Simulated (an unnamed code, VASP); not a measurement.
# Cu2O (Cuprite): VASP beside the unnamed code, part 2 of 2

Aim: how closely do two programs agree when they are given the same cell, functional and k mesh?

VASP 6.6.1 and the unnamed code.

So far. Step 2 (VASP: band structure, LDA): The run ends at a pressure of -0.72 GPa.

## (5) VASP: band structure, HSE06

Level of this step: HSE06, no spin polarisation; plane waves and PAW (Cu, O) (VASP).

Levels along a path test the potential and the projectors away from the mesh points. The cell compared in this pair holds 77.83 Å³, against 73.00 Å³ for the pair before.

File INCAR:

```
SYSTEM = Cu2O
PREC = Accurate
ENCUT = 460
EDIFF = 1E-06
NELM = 100
ISMEAR = 0
SIGMA = 0.03
LREAL = .FALSE.
ALGO = Normal
LHFCALC = .TRUE.
AEXX = 0.25
GGA = PE
HFSCREEN = 0.2
LASPH = .TRUE.
NBANDS = 34
PRECFOCK = Fast
LORBIT = 11
LWAVE = .FALSE.
LCHARG = .FALSE.
KPAR = 4
```

File POSCAR:

```
Cu2O
1.0
    4.2696000000      0.0000000000      0.0000000000
    0.0000000000      4.2696000000      0.0000000000
    0.0000000000      0.0000000000      4.2696000000
Cu O
4 2
Direct
    0.7500000000      0.2500000000      0.7500000000
    0.2500000000      0.7500000000      0.7500000000
    0.7500000000      0.7500000000      0.2500000000
    0.2500000000      0.2500000000      0.2500000000
    0.5000000000      0.5000000000      0.5000000000
    0.0000000000      0.0000000000      0.0000000000
```

File KPOINTS:

```
Automatic mesh
0
Gamma
4 4 4
0 0 0
```

File KPOINTS_OPT:

```
Line mode
8
Line-mode
Reciprocal
  0.00000000   0.00000000   0.00000000 GAMMA
  0.00000000   0.50000000   0.00000000 X

  0.00000000   0.50000000   0.00000000 X
  0.50000000   0.50000000   0.00000000 M

  0.50000000   0.50000000   0.00000000 M
  0.00000000   0.00000000   0.00000000 GAMMA

  0.00000000   0.00000000   0.00000000 GAMMA
  0.50000000   0.50000000   0.50000000 R

  0.50000000   0.50000000   0.50000000 R
  0.00000000   0.50000000   0.00000000 X

  0.50000000   0.50000000   0.00000000 M
  0.50000000   0.50000000   0.50000000 R
```

Potentials, in the order of the species: Cu and O (PBE family, release 64).

On the command line:

```
mpirun -np 4 vasp_std
```

Numbers of over 12 decimals in the logs are rounded to 6 here.

The log of the run:

```text
[banner, memory and clock lines left out]
running    4 mpi-ranks, on    1 nodes
[...]
LDA part: xc-table for (Slater+PW92), standard interpolation
 found WAVECAR, reading the header
 POSCAR, INCAR and KPOINTS ok, starting setup
[...]
reading WAVECAR
 the WAVECAR file was read successfully
 initial charge from wavefunction
 entering main loop
       N       E                     dE             d eps       ncg     rms          rms(c)
DAV:   1    -0.322921230603E+02   -0.32292E+02   -0.56295E+00   900   0.486E+01    0.529E+00
DAV:   2    -0.316471170622E+02    0.64501E+00   -0.34070E+00   868   0.388E+01    0.743E-01
DAV:   3    -0.317333344781E+02   -0.86217E-01   -0.16159E-01  1048   0.510E+00    0.782E-01
DAV:   4    -0.317250659219E+02    0.82686E-02   -0.80995E-02   956   0.579E+00    0.386E-01
[...]
DAV:   9    -0.317246404126E+02    0.40058E-05   -0.17470E-05   916   0.776E-02    0.224E-02
DAV:  10    -0.317246380217E+02    0.23909E-05   -0.42955E-06   592   0.222E-02    0.124E-02
DAV:  11    -0.317246375366E+02    0.48515E-06   -0.15506E-06   390   0.209E-02
   1 F= -.31724638E+02 E0= -.31724638E+02  d E =-.342105E-16
 Start KPOINTS_OPT (optional k-point list driver)
k-point batch [1-10\48]
       N       E                     dE             ncg
DAV:   1     0.575172545046E+04   -0.96857E+03      680
DAV:   2     0.377476528614E+03   -0.53742E+04      688
DAV:   3    -0.499309256529E+03   -0.87679E+03      878
DAV:   4    -0.579544632453E+03   -0.80235E+02      972
[...]
DAV:   8    -0.581987296752E+03   -0.27108E-04      712
DAV:   9    -0.581987297813E+03   -0.10609E-05      592
DAV:  10    -0.581987297889E+03   -0.76216E-07      512
[...]
k-point batch [41-48\48]
       N       E                     dE             ncg
DAV:   1     0.677503948047E+04   -0.99006E+04      544
DAV:   2     0.249749713105E+04   -0.42775E+04      558
DAV:   3     0.183453249611E+04   -0.66296E+03      706
DAV:   4     0.177140086767E+04   -0.63132E+02      788
[...]
DAV:   8     0.176940597871E+04   -0.20960E-04      552
DAV:   9     0.176940597770E+04   -0.10045E-05      448
DAV:  10     0.176940597760E+04   -0.10765E-06      344
```

OUTCAR, selected parts (step 5):

```text
 POSITION                                       TOTAL-FORCE (eV/Angst)
 -----------------------------------------------------------------------------------
      3.20220      1.06740      3.20220        -0.000000     -0.000000     -0.000000
      1.06740      3.20220      3.20220         0.000000     -0.000000     -0.000000
      3.20220      3.20220      1.06740        -0.000000     -0.000000     -0.000000
      1.06740      1.06740      1.06740         0.000000      0.000000      0.000000
      2.13480      2.13480      2.13480        -0.000000      0.000000      0.000000
      0.00000      0.00000      0.00000        -0.000000     -0.000000     -0.000000
 -----------------------------------------------------------------------------------
    total drift:                                0.000002      0.000011     -0.000002

  FREE ENERGIE OF THE ION-ELECTRON SYSTEM (eV)
  ---------------------------------------------------
  free  energy   TOTEN  =       -31.7246375366 eV

  energy  without entropy=      -31.7246375366  energy(sigma->0) =      -31.72463754

[... 3 further parts left out ...]
[key lines of the parts left out:]
E-fermi :   3.8480
```

## (6) the unnamed code: band structure, HSE06

The same cell, functional, mesh and smearing now go to the unnamed code, which takes its cutoff from its data sets.

File input.yaml:

```yaml
crystal:
  lattice:
    - [4.2696, 0.0, 0.0]
    - [0.0, 4.2696, 0.0]
    - [0.0, 0.0, 4.2696]
  atoms:
    - { symbol: Cu, position: [0.75, 0.25, 0.75] }
    - { symbol: Cu, position: [0.25, 0.75, 0.75] }
    - { symbol: Cu, position: [0.75, 0.75, 0.25] }
    - { symbol: Cu, position: [0.25, 0.25, 0.25] }
    - { symbol: O, position: [0.5, 0.5, 0.5] }
    - { symbol: O, position: [0.0, 0.0, 0.0] }
hamiltonian:
  xc: { exchange: pbe, correlation: pbe, exx: { coeff: 0.25, omega: 0.2 } }
  pseudopotentials: { kind: paw }
kpoints:
  mp_grid: { grid: [4, 4, 4] }
  band_path:
    path:
      - [0.0, 0.0, 0.0]
      - [0.0, 0.28571, 0.0]
      - [0.0, 0.5, 0.0]
      - [0.28571, 0.5, 0.0]
      - [0.42857, 0.42857, 0.0]
      - [0.14286, 0.14286, 0.0]
      - [0.07143, 0.07143, 0.07143]
      - [0.35714, 0.35714, 0.35714]
      - [0.35714, 0.5, 0.35714]
      - [0.07143, 0.5, 0.07143]
      - [0.5, 0.5, 0.14286]
      - [0.5, 0.5, 0.5]
    npoints: 1
scf:
  occupations: { method: gaussian, width: 0.03 }
  n_extra_bands: 9
output:
  forces: true
  stress: true
  eigenvalues: true
```

On the command line:

```
dft run input.yaml --threads 4 --pin off --max-ram 9216MiB --backend cpu --events-out ev --progress --plain --runs-dir out
```

The log of the run:

```text
[...]
--- Band table (eV; the first three rows and the last of 10) ---
  k-point 0: bands = [... 40 lower, 7.5771, 9.8229, 9.8229, 9.8229, 11.8325, 12.3588, 12.3588, 19.8864, ... 5 higher]
  k-point 1: bands = [... 40 lower, 7.6574, 8.3712, 9.6923, 9.6923, 12.4042, 13.2723, 13.7841, 18.4450, ... 5 higher]
  k-point 2: bands = [... 40 lower, 8.1006, 8.1006, 9.5038, 9.5038, 13.6445, 13.6445, 15.4877, 15.4877, ... 5 higher]
  k-point 9: bands = [... 40 lower, 8.9113, 9.0575, 9.0575, 9.0575, 13.6793, 13.6793, 13.6793, 16.6151, ... 5 higher]
[key lines of the parts left out:]
Free energy (F): -27629.023440 eV
Fermi energy:    10.827921 eV
P = ⅓ Tr σ = 1.0415 GPa (10.415 kbar)
```

It took 53 s on 4 threads of Intel Xeon Platinum 8559C (Emerald Rapids), shared host; peak memory 1.4 GiB.

## (7) Comparison

What differs besides the data sets and the points named for the pairs above, as far as they apply: exact exchange at q = 0 is treated differently, which shows on coarse meshes; VASP keeps PBE cores, the unnamed code makes them for the functional; VASP takes a coarser grid for exact exchange (PRECFOCK = Fast). Total energies have different zeros and are not compared.

Both answers:

```csv
quantity,unnamed code,VASP,difference
gap over the path points (eV),2.010,2.024,-0.014
```

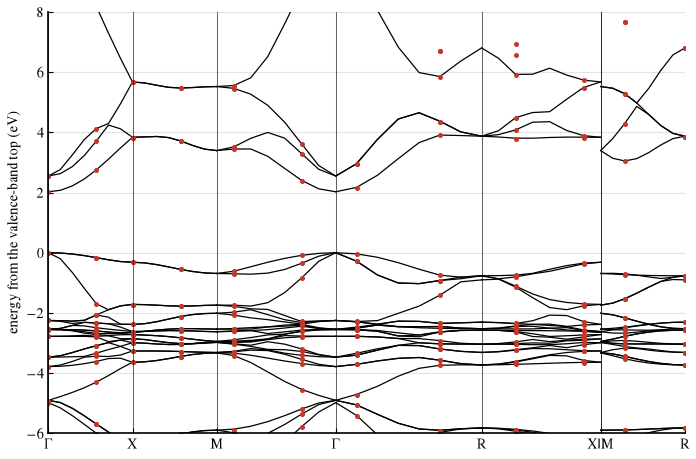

Bands from VASP (lines) and levels from the unnamed code (dots). Dots without a line are higher empty bands that the VASP plot leaves out.

Levels at points of the path, from each program's valence-band top (eV; 4 filled, then empty):

| k (reciprocal lattice) | unnamed code | VASP |
| --- | --- | --- |
| 0.000 0.000 0.000 | -2.25 0.00 0.00 0.00 2.01 2.54 2.54 | -2.25 0.00 0.00 0.00 2.02 2.55 2.55 |
| 0.000 0.286 0.000 | -2.07 -1.70 -0.17 -0.17 2.74 3.70 4.12 | -2.07 -1.70 -0.17 -0.17 2.75 3.71 4.13 |
| 0.000 0.500 0.000 | -1.72 -1.72 -0.32 -0.32 3.82 3.82 5.67 | -1.72 -1.72 -0.32 -0.32 3.83 3.83 5.67 |
| 0.286 0.500 0.000 | -1.78 -1.78 -0.56 -0.56 3.70 3.70 5.46 | -1.78 -1.78 -0.55 -0.55 3.71 3.71 5.47 |
| 0.429 0.429 0.000 | -1.79 -1.75 -0.70 -0.62 3.43 3.50 5.45 | -1.78 -1.74 -0.70 -0.62 3.44 3.52 5.46 |
| 0.143 0.143 0.000 | -2.28 -0.84 -0.35 -0.09 2.39 3.28 3.60 | -2.29 -0.83 -0.35 -0.09 2.40 3.29 3.61 |
| 0.071 0.071 0.071 | -2.28 -0.28 -0.28 -0.04 2.16 2.95 2.95 | -2.29 -0.28 -0.28 -0.04 2.17 2.96 2.96 |
| 0.357 0.357 0.357 | -1.41 -0.93 -0.93 -0.75 3.90 4.35 4.35 | -1.41 -0.92 -0.92 -0.75 3.91 4.37 4.37 |
| 0.357 0.500 0.357 | -1.14 -1.11 -0.81 -0.74 3.79 4.07 4.47 | -1.14 -1.11 -0.81 -0.74 3.81 4.08 4.49 |
| 0.071 0.500 0.071 | -1.77 -1.71 -0.37 -0.35 3.83 3.88 5.48 | -1.76 -1.70 -0.37 -0.35 3.84 3.89 5.49 |

Among the levels compared (up to four filled and three empty ones at each point), filled levels agree within 8 meV and empty ones within 15 meV.

## (8) What came out

- difference in gap over the path points (band structure, LDA): -0.0087 eV
- difference in pressure (band structure, LDA): -0.61 GPa
- difference in gap over the path points (band structure, HSE06): -0.014 eV

In words: The difference in pressure is -0.61 GPa (band structure, LDA), within the 1 GPa picked in this series as the mark of a large difference. 1 further run on this material is not shown. How closely two codes agree says nothing of how well the functional describes the real material.

[Lines on the potential files, build, host, timing and source positions are cut from VASP's logs without a mark.]

[Logs are printed without paths, hosts, clocks, repeated set-up lines and the standing remarks that a program may print on its own settings, such as how far it seeks lower states.]

[Hosts, paths, dates, database ids (printed as entryN), source tags and the programs' standing remarks are cut or masked in the printed files.]
